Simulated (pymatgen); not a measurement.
# Li₂MnF₅: X-ray and neutron lines compared

Li₂MnF₅ (space group C2/c, No. 15), a = 10.016 Å, b = 4.948 Å, c = 7.408 Å and β = 112.2°. The two patterns below are simulations from the same structure, for Cu Kα radiation (1.5418 Å) and neutrons of 2.52 Å (without magnetic scattering). The axis d doesn’t depend on the wavelength, so lines of the same planes stand at the same place.

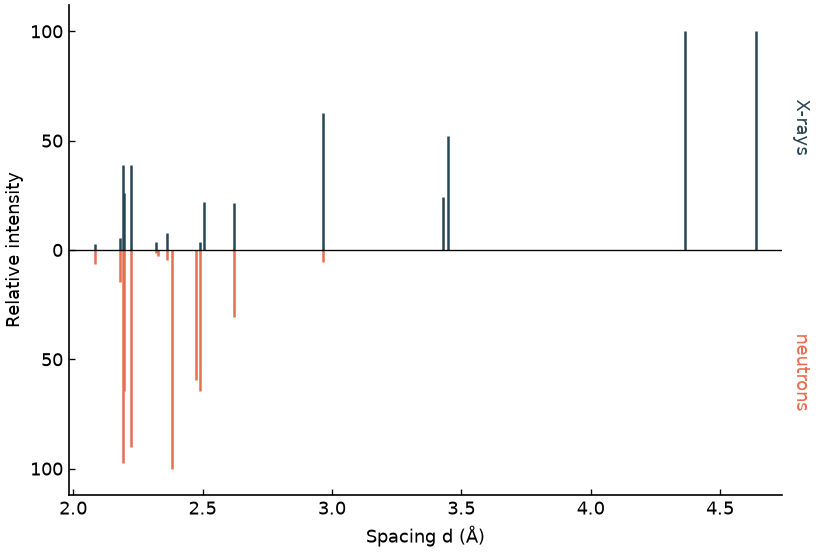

In the range that both cover, (110) (d = 4.365 Å) is the strongest line with X-rays and (402̄) (d = 2.383 Å) with neutrons. (112) goes from 4 % with X-rays to 65 % with neutrons. (112̄) goes from 62 % with X-rays to 6 % with neutrons. X-rays scatter from electrons, so Mn with 25 of them outweighs Li with 3, and the atoms' scattering falls off towards small d. Neutrons scatter from nuclei, without such a fall-off, and with scattering lengths that have nothing to do with the number of electrons: −3.7 fm for Mn, 5.7 fm for F and −1.9 fm for Li. The negative sign of Mn and Li means a phase opposite to that of the other nuclei. The X-ray pattern was computed with the atoms at rest, the neutron pattern with B factors of 1.2 to 1.8 Å². Both patterns are scaled to their strongest line in the range shown; lines under about 2 % are missing.

Measured cost of the runs behind these results (pymatgen, Li2MnF5), all on 1 thread of Arm Neoverse N1, shared host:

| run | wall time |
| --- | --- |
| X-ray powder pattern | 2.7 s |
| neutron powder pattern | 3 s |
